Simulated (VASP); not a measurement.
# Which magnetic order does FeBiO3 take?, part 2 of 3

Wanted: the lowest of several collinear orders of FeBiO3. The start is a cell from a database of measured crystal structures.

VASP 6.6.1, plane waves and PAW; the level of theory is named at each step.

Still holding for the runs below: The magnetic state follows from one typed start and may not be the lowest.

So far, largest spin moment in the PAW sphere (μB): step 2 (magnetic order, 10 atoms, start order ferro) 4.35.

### Step 3. Magnetic order, 20 atoms, start order antiferro q=(0,1/2,1/2)

This step: PBE, DFT+U (Fe d 4.5 eV), spin-polarised, from moments of both signs; plane waves and PAW (Fe, Bi_d, O) (VASP 6.6.1).

System of this step: FeBiO3. The structure is trigonal, space group R3c (No. 161). Conventional cell: a = 5.588 Å, b = 5.588 Å, c = 13.867 Å, α = 90.00°, β = 90.00°, γ = 120.00°. Nearest to Fe lie 6 O at 1.94 to 2.12 Å. Bi has 6 O at 2.31 to 2.52 Å nearest. Nearest to O lie 2 Fe at 1.94 to 2.12 Å and 2 Bi at 2.31 to 2.52 Å. O has 2 Fe at 1.94 to 2.12 Å and 2 Bi at 2.31 to 2.52 Å nearest. Nearest to O lie 2 Fe at 1.94 to 2.12 Å and 2 Bi at 2.31 to 2.52 Å. Farther neighbours and most contacts between anions are not listed.

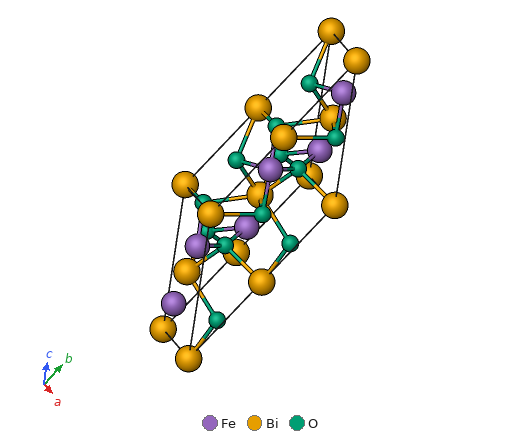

The cell of this step (iron purple, bismuth orange, oxygen teal). Bonds to atoms that aren't drawn are left out. Some periodic images of atoms are drawn too.

Contents of INCAR:

```
SYSTEM = FeBiO3
PREC = Normal
ENCUT = 480
EDIFF = 1E-06
NELM = 150
ISMEAR = -1
SIGMA = 0.05
LREAL = Auto
ALGO = Normal
GGA = PE
NBANDS = 102
ISPIN = 2
MAGMOM = 4 -4 4 -4 0 0 0 0 0 0 0 0 0 0 0 0 0 0 0 0
LDAU = .TRUE.
LDAUTYPE = 2
LDAUL = 2 -1 -1
LDAUU = 4.5 0 0
LDAUJ = 0 0 0
LDAUPRINT = 1
LASPH = .TRUE.
LMAXMIX = 4
LORBIT = 11
LWAVE = .FALSE.
LCHARG = .TRUE.
KPAR = 4
AMIX = 0.2
BMIX = 1E-04
AMIX_MAG = 0.8
BMIX_MAG = 1E-04
```

Contents of POSCAR:

```
FeBiO3
1.0
    2.7938000000      1.6130011821      4.6223333333
   -5.5876000000      3.2260023642      9.2446666666
   -2.7938000000     -1.6130011820      9.2446666666
Fe Bi O
4 4 12
Direct
    0.2212000000      0.0000000000      0.2212000000
    0.2212000000      0.5000000000      0.2212000000
    0.7212000000      0.0000000000      0.7212000000
    0.7212000000      0.5000000000      0.7212000000
    0.0000000000      0.0000000000      0.0000000000
    0.0000000000      0.5000000000      0.0000000000
    0.5000000000      0.0000000000      0.5000000000
    0.5000000000      0.5000000000      0.5000000000
    0.3973000000      0.7905000000      0.9423000000
    0.3973000000      0.2905000000      0.9423000000
    0.9423000000      0.9370000000      0.5233000000
    0.9423000000      0.4370000000      0.5233000000
    0.5233000000      0.2725000000      0.3973000000
    0.5233000000      0.7725000000      0.3973000000
    0.4423000000      0.5630000000      0.8973000000
    0.4423000000      0.0630000000      0.8973000000
    0.0233000000      0.2275000000      0.4423000000
    0.0233000000      0.7275000000      0.4423000000
    0.8973000000      0.2095000000      0.0233000000
    0.8973000000      0.7095000000      0.0233000000
```

Contents of KPOINTS:

```
Automatic mesh
0
Gamma
8 4 8
0 0 0
```

Potentials, in the order of the species: Fe, Bi_d and O (PBE family, release 64).

The run is started by

```console
$ mpirun -np 4 vasp_std
```

What it wrote:

```text
[banner, memory and clock lines left out]
running    4 mpi-ranks, on    1 nodes
 distrk:  each k-point on    1 cores,    4 groups
 distr:  one band on    1 cores,    1 groups

 POSCAR found type information on POSCAR FeBiO
 POSCAR found :  3 types and      20 ions
 LDA part: xc-table for (Slater+PW92), standard interpolation
|                                                                             |
|           W    W    AA    RRRRR   N    N  II  N    N   GGGG   !!!           |
|           W    W   A  A   R    R  NN   N  II  NN   N  G    G  !!!           |
|           W    W  A    A  R    R  N N  N  II  N N  N  G       !!!           |
|           W WW W  AAAAAA  RRRRR   N  N N  II  N  N N  G  GGG   !            |
|           WW  WW  A    A  R   R   N   NN  II  N   NN  G    G                |
|           W    W  A    A  R    R  N    N  II  N    N   GGGG   !!!           |
|                                                                             |
|     Your reciprocal lattice and k-lattice belong to different lattice       |
|     classes:                                                                |
|                                                                             |
|        The reciprocal lattice is simple monoclinic,                         |
|        whereas your k-lattice is rhombohedral (trigonal).                   |
|                                                                             |
|     Results are often still useful ...                                      |
|                                                                             |

 POSCAR, INCAR and KPOINTS ok, starting setup
 FFT: planning ... GRIDC
 FFT: planning ... GRID_SOFT
 FFT: planning ... GRID
 WAVECAR not read
 entering main loop
       N       E                     dE             d eps       ncg     rms          rms(c)
DAV:   1     0.241413811364E+04    0.24141E+04   -0.71529E+04 35100   0.190E+03
DAV:   2     0.407065001085E+03   -0.20071E+04   -0.18994E+04 35408   0.569E+02
DAV:   3    -0.950377221320E+02   -0.50210E+03   -0.44692E+03 39356   0.272E+02
DAV:   4    -0.156950792608E+03   -0.61913E+02   -0.60767E+02 42240   0.973E+01
DAV:   5    -0.159565296628E+03   -0.26145E+01   -0.25963E+01 50068   0.219E+01    0.571E+01
DAV:   6    -0.127133657477E+03    0.32432E+02   -0.63509E+01 63070   0.756E+01    0.537E+01
DAV:   7    -0.124639659100E+03    0.24940E+01   -0.40393E+01 58224   0.443E+01    0.506E+01
DAV:   8    -0.129282385766E+03   -0.46427E+01   -0.21907E+01 52666   0.515E+01    0.320E+01
DAV:   9    -0.131142038078E+03   -0.18597E+01   -0.65776E+01 57178   0.127E+02    0.579E+01
DAV:  10    -0.124663002115E+03    0.64790E+01   -0.37757E+01 49656   0.707E+01    0.948E+00
DAV:  11    -0.125442562099E+03   -0.77956E+00   -0.74887E+00 46928   0.967E+00    0.686E+00
DAV:  12    -0.125324508088E+03    0.11805E+00   -0.28375E-01 43914   0.443E+00    0.582E+00
DAV:  13    -0.125146754420E+03    0.17775E+00   -0.11471E-01 54696   0.458E+00    0.505E+00
DAV:  14    -0.125000400996E+03    0.14635E+00   -0.20739E-01 52010   0.598E+00    0.326E+00
DAV:  15    -0.124972665609E+03    0.27735E-01   -0.13257E-01 56632   0.327E+00    0.187E+00
DAV:  16    -0.124973350446E+03   -0.68484E-03   -0.31421E-02 50302   0.872E-01    0.137E+00
DAV:  17    -0.124972634422E+03    0.71602E-03   -0.87315E-03 52016   0.715E-01    0.382E-01
DAV:  18    -0.124972824750E+03   -0.19033E-03   -0.14480E-03 44212   0.211E-01    0.936E-02
DAV:  19    -0.124973019510E+03   -0.19476E-03   -0.65291E-04 55936   0.287E-01    0.235E-01
DAV:  20    -0.124972969126E+03    0.50384E-04   -0.80244E-04 37152   0.400E-01    0.495E-02
DAV:  21    -0.124972964211E+03    0.49142E-05   -0.10736E-04 44616   0.141E-01    0.171E-02
DAV:  22    -0.124972973834E+03   -0.96224E-05   -0.49585E-05 47272   0.375E-02    0.246E-02
DAV:  23    -0.124972972276E+03    0.15581E-05   -0.88662E-06 33824   0.258E-02    0.181E-02
DAV:  24    -0.124972971190E+03    0.10853E-05   -0.75332E-07 20672   0.834E-03    0.102E-02
DAV:  25    -0.124972969617E+03    0.15735E-05   -0.76996E-06 39688   0.145E-02    0.199E-02
DAV:  26    -0.124972969456E+03    0.16058E-06   -0.74063E-07 21184   0.437E-03
   1 F= -.12497297E+03 E0= -.12497297E+03  d E =-.180347E-09  mag=    -0.0000
```

Elapsed: 24 min, on 4 MPI ranks of Intel Xeon 6975P-C (Granite Rapids), shared host; peak memory 8.1 GiB.

Parts of OUTCAR (step 3):

```text
  LATTYP: Found a simple monoclinic cell.
 ALAT       =     5.6367594146
 B/A-ratio  =     0.9912787808
 C/A-ratio  =     1.4080602335
 COS(beta)  =    -0.0123335482

 Subroutine GETGRP returns: Found  2 space group operations
 (whereof  1 operations were pure point group operations)

The static configuration has the point symmetry C_1 .
 The point group associated with its full space group is C_1h.

 Found     86 irreducible k-points:

   k-points           NKPTS =     86   k-points in BZ     NKDIM =     86   number of bands    NBANDS=    102

   dimension x,y,z NGX =    30 NGY =   60 NGZ =   54
   dimension x,y,z NGXF=    60 NGYF=  120 NGZF=  108

   ENCUT  =  480.0 eV  35.28 Ry    5.94 a.u.  10.07 20.14 17.49*2*pi/ulx,y,z

   NELECT =     164.0000    total number of electrons

atom =   1  type =  1  l = 2

 onsite density matrix

spin component  1

  1.0089 -0.0198 -0.0004 -0.0282 -0.0002
 -0.0198  1.0232 -0.0001  0.0027 -0.0252
 -0.0004 -0.0001  0.9815 -0.0002  0.0001
 -0.0282  0.0027 -0.0002  1.0227  0.0167
 -0.0002 -0.0252  0.0001  0.0167  1.0058

spin component  2

  0.1570 -0.0464  0.0030 -0.0725  0.0030
 -0.0464  0.2058 -0.0006 -0.0107 -0.0838
  0.0030 -0.0006  0.0888 -0.0004 -0.0005
 -0.0725 -0.0107 -0.0004  0.2108  0.0568
  0.0030 -0.0838 -0.0005  0.0568  0.1723

 occupancies and eigenvectors

  o =  0.0869  v =  0.0000  0.0000  0.0000  0.0000  0.0000 -0.5019 -0.1103  0.7534 -0.3761  0.1642      0.0000  0.0000  0.0000  0.0000  0.0000  0.0000  0.0000  0.0000  0.0000  0.0000
  o =  0.0911  v =  0.0000  0.0000  0.0000  0.0000  0.0000 -0.0563  0.4865 -0.3000 -0.3442  0.7428      0.0000  0.0000  0.0000  0.0000  0.0000  0.0000  0.0000  0.0000  0.0000  0.0000
  o =  0.0911  v =  0.0000  0.0000  0.0000  0.0000  0.0000 -0.6034 -0.4009 -0.5850 -0.3230 -0.1691      0.0000  0.0000  0.0000  0.0000  0.0000  0.0000  0.0000  0.0000  0.0000  0.0000
  o =  0.2665  v =  0.0000  0.0000  0.0000  0.0000  0.0000 -0.6142  0.4970 -0.0131  0.6052 -0.0969      0.0000  0.0000  0.0000  0.0000  0.0000  0.0000  0.0000  0.0000  0.0000  0.0000
  o =  0.2991  v =  0.0000  0.0000  0.0000  0.0000  0.0000  0.0603  0.5861  0.0017 -0.5192 -0.6191      0.0000  0.0000  0.0000  0.0000  0.0000  0.0000  0.0000  0.0000  0.0000  0.0000
  o =  0.9812  v = -0.4726 -0.2206 -0.7986 -0.2992 -0.0253  0.0000  0.0000  0.0000  0.0000  0.0000      0.0000  0.0000  0.0000  0.0000  0.0000  0.0000  0.0000  0.0000  0.0000  0.0000
  o =  0.9819  v =  0.2824  0.5707 -0.2979 -0.1310  0.6990  0.0000  0.0000  0.0000  0.0000  0.0000      0.0000  0.0000  0.0000  0.0000  0.0000  0.0000  0.0000  0.0000  0.0000  0.0000
  o =  0.9822  v = -0.5594 -0.0118  0.5230 -0.5338  0.3585  0.0000  0.0000  0.0000  0.0000  0.0000      0.0000  0.0000  0.0000  0.0000  0.0000  0.0000  0.0000  0.0000  0.0000  0.0000
  o =  1.0441  v =  0.0860  0.5905 -0.0010 -0.5166 -0.6141  0.0000  0.0000  0.0000  0.0000  0.0000      0.0000  0.0000  0.0000  0.0000  0.0000  0.0000  0.0000  0.0000  0.0000  0.0000
  o =  1.0527  v = -0.6136  0.5261  0.0011  0.5844 -0.0717  0.0000  0.0000  0.0000  0.0000  0.0000      0.0000  0.0000  0.0000  0.0000  0.0000  0.0000  0.0000  0.0000  0.0000  0.0000

atom =   2  type =  1  l = 2

 onsite density matrix

spin component  1

spin component  2

 occupancies and eigenvectors

  o =  0.0869  v = -0.5019 -0.1103  0.7534 -0.3761  0.1642  0.0000  0.0000  0.0000  0.0000  0.0000      0.0000  0.0000  0.0000  0.0000  0.0000  0.0000  0.0000  0.0000  0.0000  0.0000
  o =  0.0911  v = -0.0563  0.4865 -0.3000 -0.3442  0.7428  0.0000  0.0000  0.0000  0.0000  0.0000      0.0000  0.0000  0.0000  0.0000  0.0000  0.0000  0.0000  0.0000  0.0000  0.0000
  o =  0.0911  v = -0.6034 -0.4009 -0.5850 -0.3230 -0.1691  0.0000  0.0000  0.0000  0.0000  0.0000      0.0000  0.0000  0.0000  0.0000  0.0000  0.0000  0.0000  0.0000  0.0000  0.0000
  o =  0.2665  v = -0.6142  0.4970 -0.0131  0.6052 -0.0969  0.0000  0.0000  0.0000  0.0000  0.0000      0.0000  0.0000  0.0000  0.0000  0.0000  0.0000  0.0000  0.0000  0.0000  0.0000
  o =  0.2991  v =  0.0603  0.5861  0.0017 -0.5192 -0.6191  0.0000  0.0000  0.0000  0.0000  0.0000      0.0000  0.0000  0.0000  0.0000  0.0000  0.0000  0.0000  0.0000  0.0000  0.0000
  o =  0.9812  v =  0.0000  0.0000  0.0000  0.0000  0.0000 -0.4726 -0.2206 -0.7986 -0.2992 -0.0253      0.0000  0.0000  0.0000  0.0000  0.0000  0.0000  0.0000  0.0000  0.0000  0.0000
  o =  0.9819  v =  0.0000  0.0000  0.0000  0.0000  0.0000  0.2824  0.5707 -0.2979 -0.1310  0.6990      0.0000  0.0000  0.0000  0.0000  0.0000  0.0000  0.0000  0.0000  0.0000  0.0000
  o =  0.9822  v =  0.0000  0.0000  0.0000  0.0000  0.0000 -0.5594 -0.0118  0.5230 -0.5338  0.3585      0.0000  0.0000  0.0000  0.0000  0.0000  0.0000  0.0000  0.0000  0.0000  0.0000
  o =  1.0441  v =  0.0000  0.0000  0.0000  0.0000  0.0000  0.0860  0.5905 -0.0010 -0.5166 -0.6141      0.0000  0.0000  0.0000  0.0000  0.0000  0.0000  0.0000  0.0000  0.0000  0.0000
  o =  1.0527  v =  0.0000  0.0000  0.0000  0.0000  0.0000 -0.6136  0.5261  0.0011  0.5844 -0.0717      0.0000  0.0000  0.0000  0.0000  0.0000  0.0000  0.0000  0.0000  0.0000  0.0000

atom =   3  type =  1  l = 2

 onsite density matrix

spin component  1

  1.0064  0.0162 -0.0002 -0.0273  0.0013
  0.0162  1.0205 -0.0001  0.0012 -0.0261
 -0.0002 -0.0001  0.9815 -0.0002 -0.0004
 -0.0273  0.0012 -0.0002  1.0254 -0.0203
[...]
85       7.9922      0.00000
     86       8.0357      0.00000
     87       8.2056      0.00000
    ...

 k-point     2 :       0.1250   -0.0000    0.0000
  band No.  band energies     occupation
    ...
     78       4.8545      1.00000
     79       4.9033      1.00000
     80       4.9436      1.00000
     81       5.1881      1.00000
     82       5.5635      1.00000
     83       7.8769      0.00000
     84       7.9619      0.00000
     85       8.0358      0.00000
     86       8.1043      0.00000
     87       8.2152      0.00000
    ...

 k-point     3 :       0.2500   -0.0000    0.0000
  band No.  band energies     occupation
    ...
     78       4.9117      1.00000
     79       5.0157      1.00000
     80       5.1216      1.00000
     81       5.3417      1.00000
     82       5.5914      1.00000
     83       7.8590      0.00000
     84       7.9485      0.00000
     85       8.0359      0.00000
     86       8.1476      0.00000
     87       8.2628      0.00000
    ...

 k-point     4 :       0.3750    0.0000    0.0000
  band No.  band energies     occupation
    ...
     78       4.9888      1.00000
     79       5.1436      1.00000
     80       5.2304      1.00000
     81       5.3608      1.00000
     82       5.4210      1.00000
     83       7.8615      0.00000
     84       7.9080      0.00000
     85       8.0557      0.00000
     86       8.1408      0.00000
     87       8.2348      0.00000
    ...

  Total        4.2522498      3.9384607      6.5288454      0.2717494     -0.2960006     -0.5126862
  in kB       27.2556693     25.2443733     41.8479766      1.7418334     -1.8972768     -3.2861678
  external PRESSURE =      31.4493397 kB  Pullay stress =       0.0000000 kB

  energy-cutoff  :      480.00
  volume of cell :      249.96
      direct lattice vectors                 reciprocal lattice vectors
     2.793800000  1.613001182  4.622333333     0.178967714  0.103327058  0.072113651
    -5.587600000  3.226002364  9.244666667    -0.089483857  0.154990587 -0.000000000
    -2.793800000 -1.613001182  9.244666667     0.000000000 -0.206654116  0.072113651

 POSITION                                       TOTAL-FORCE (eV/Angst)
 -----------------------------------------------------------------------------------
      0.00000      0.00000      3.06738        -0.008647     -0.024152     -0.127199
     -2.79380      1.61300      7.68971        -0.008647     -0.024152     -0.127199
      0.00000      0.00000     10.00088        -0.025240      0.004587     -0.127199
     -2.79380      1.61300     14.62321        -0.025240      0.004587     -0.127199
      0.00000      0.00000      0.00000         0.011661      0.024972     -0.107560
     -2.79380      1.61300      4.62233         0.011661      0.024972     -0.107560
      0.00000      0.00000      6.93350         0.027457     -0.002387     -0.107560
     -2.79380      1.61300     11.55583         0.027457     -0.002387     -0.107560
     -5.93962      1.67107     17.85561        -0.113440      0.367886      0.089521
     -3.14582      0.05807     13.23328        -0.113440      0.367886      0.089521
     -4.06498      3.69861     17.85561        -0.232696     -0.352573      0.057635
     -1.27118      2.08561     13.23328        -0.232696     -0.352573      0.057635
     -1.17060      1.08232      8.61094         0.376846     -0.074545      0.087603
     -3.96440      2.69532     13.23328         0.376846     -0.074545      0.087603
     -4.41700      1.08232     15.54444        -0.421685     -0.025235      0.057635
     -1.62320     -0.53068     10.92211        -0.421685     -0.025235      0.057635
     -2.44178      0.05807      6.29978         0.123866      0.363631      0.087603
     -5.23558      1.67107     10.92211         0.123866      0.363631      0.087603
      1.27118      2.08561      6.29978         0.261879     -0.282184      0.089521
     -1.52262      3.69861     10.92211         0.261879     -0.282184      0.089521
 -----------------------------------------------------------------------------------
    total drift:                                0.005933      0.003253     -0.024581

  FREE ENERGIE OF THE ION-ELECTRON SYSTEM (eV)
  ---------------------------------------------------
  free  energy   TOTEN  =      -124.9729694563 eV

  energy  without entropy=     -124.9729694561  energy(sigma->0) =     -124.97296946

 total charge
# of ion       s       p       d       tot
------------------------------------------
    1        0.384   0.557   5.849   6.790
    2        0.384   0.557   5.849   6.790
    3        0.384   0.557   5.849   6.790
    4        0.384   0.557   5.849   6.790
    5        1.651   0.843  10.017  12.511
    6        1.651   0.843  10.017  12.511
    7        1.651   0.843  10.017  12.511
    8        1.651   0.843  10.017  12.511
    9        1.577   3.431   0.000   5.007
   10        1.577   3.431   0.000   5.007
   11        1.574   3.438   0.000   5.011
   12        1.574   3.438   0.000   5.011
   13        1.576   3.431   0.000   5.007
   14        1.576   3.431   0.000   5.007
   15        1.574   3.438   0.000   5.011
   16        1.574   3.438   0.000   5.011
   17        1.576   3.431   0.000   5.007
   18        1.576   3.431   0.000   5.007
   19        1.577   3.431   0.000   5.007
   20        1.577   3.431   0.000   5.007
--------------------------------------------------
tot         27.045  46.797  63.464 137.306

 magnetization (x)
# of ion       s       p       d       tot
------------------------------------------
    1        0.015   0.024   4.201   4.240
    2       -0.015  -0.024  -4.201  -4.240
    3        0.015   0.024   4.201   4.240
    4       -0.015  -0.024  -4.201  -4.240
    5       -0.000  -0.003  -0.000  -0.003
    6        0.000   0.003   0.000   0.003
    7       -0.000  -0.003  -0.000  -0.003
    8        0.000   0.003   0.000   0.003
    9       -0.001  -0.044   0.000  -0.045
   10        0.001   0.044   0.000   0.045
   11        0.009   0.136   0.000   0.145
   12       -0.009  -0.136   0.000  -0.145
   13       -0.001  -0.044   0.000  -0.045
   14        0.001   0.044   0.000   0.045
   15       -0.009  -0.136   0.000  -0.145
   16        0.009   0.136   0.000   0.145
   17        0.001   0.044   0.000   0.045
   18       -0.001  -0.044   0.000  -0.045
   19       -0.001  -0.044   0.000  -0.045
   20        0.001   0.044   0.000   0.045
--------------------------------------------------
tot          0.000   0.000   0.000   0.000

[... 6 further parts left out ...]
[key lines of the parts left out:]
E-fermi :   6.6993
```

This step gave:

```yaml
electronic_cycles: 26
electrons: 164
free_energy_toten: -124.9730 eV
fermi_energy: 6.699 eV
gap_on_the_k_mesh: 2.234 eV
least_direct_gap_on_the_k_mesh: 2.268 eV
```

Spin moment in the PAW sphere by atom:

```tsv
atom	spin moment in the PAW sphere (μB)
Fe1	4.24
Fe2	-4.24
Fe3	4.24
Fe4	-4.24
Bi5	0.00
Bi6	0.00
Bi7	0.00
Bi8	0.00
O9	-0.04
O10	0.04
O11	0.14
O12	-0.14
O13	-0.04
O14	0.04
O15	-0.14
O16	0.14
O17	0.04
O18	-0.04
O19	-0.04
O20	0.04
```

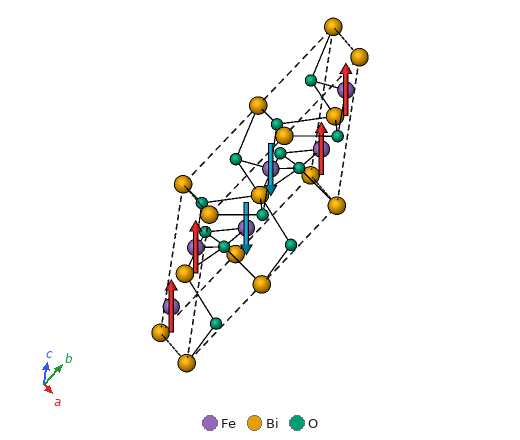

Spin moment in the PAW sphere as arrows, the longest 4.24 μB. Up and down stand for the sign. Arrows give size and sign along the axis of quantisation, drawn up and down the page. The two directions have two colours. Bonds to atoms that aren't drawn are left out. Some periodic images of atoms are drawn too.

Force by atom:

```tsv
atom	x (eV/Å)	y (eV/Å)	z (eV/Å)	size
Fe1	-0.009	-0.024	-0.127	0.130
Fe2	-0.009	-0.024	-0.127	0.130
Fe3	-0.025	0.005	-0.127	0.130
Fe4	-0.025	0.005	-0.127	0.130
Bi5	0.012	0.025	-0.108	0.111
Bi6	0.012	0.025	-0.108	0.111
Bi7	0.027	-0.002	-0.108	0.111
Bi8	0.027	-0.002	-0.108	0.111
O9	-0.113	0.368	0.090	0.395
O10	-0.113	0.368	0.090	0.395
O11	-0.233	-0.353	0.058	0.426
O12	-0.233	-0.353	0.058	0.426
O13	0.377	-0.075	0.088	0.394
O14	0.377	-0.075	0.088	0.394
O15	-0.422	-0.025	0.058	0.426
O16	-0.422	-0.025	0.058	0.426
O17	0.124	0.364	0.088	0.394
O18	0.124	0.364	0.088	0.394
O19	0.262	-0.282	0.090	0.395
O20	0.262	-0.282	0.090	0.395
```

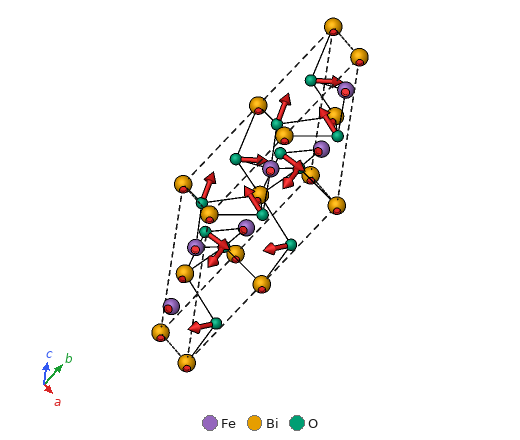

Force as arrows, the longest 0.426 eV/Å. Bonds to atoms that aren't drawn are left out. Some periodic images of atoms are drawn too.

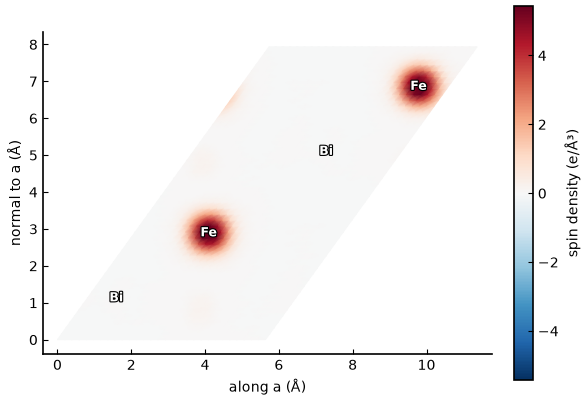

Spin density in the ac plane at fractional y = 0.000, with atoms of Fe and Bi within 0.2 Å of it. The map starts off the cell's origin, so that atoms lie inside it.

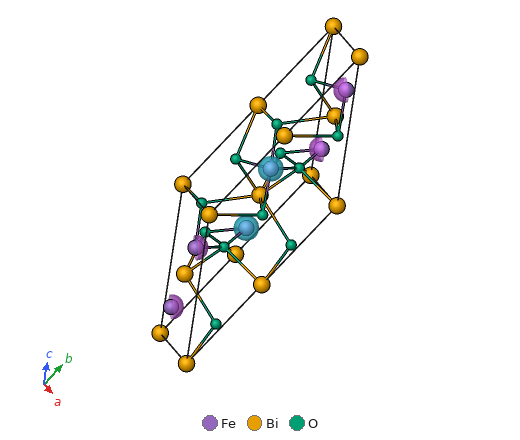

Surfaces of spin density = ±1.9 e/Å³, which hold about 50 % of the integral of its size. The two colours are the two signs. Bonds to atoms that aren't drawn are left out.

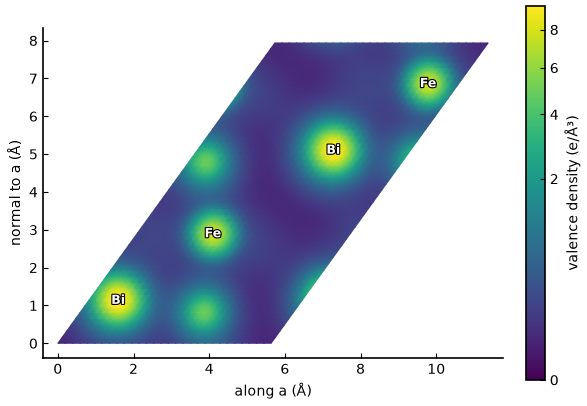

Valence density in the ac plane at fractional y = 0.000, with atoms of Fe and Bi within 0.2 Å of it. It is the smooth field of the valence electrons, not physical close to the nuclei. The map starts off the cell's origin, so that atoms lie inside it. The colour scale is stretched toward low values.

The largest moment at the end is 4.24 μB, and the moments of the cell sum to 0.00 μB.

[end of part 2 of 3]

[Lines on the potential files, build, host, timing and source positions are cut from VASP's logs without a mark.]

[Logs are printed without paths, hosts, clocks, repeated set-up lines and the standing remarks that a program may print on its own settings, such as how far it seeks lower states.]

[Hosts, paths, dates, database ids (printed as entryN), source tags and the programs' standing remarks are cut or masked in the printed files.]

[Runs that stopped without an error message from VASP are left out.]

[In band tables of VASP the shares of atoms and orbitals are scaled to a sum of 1 inside the atoms' spheres.]
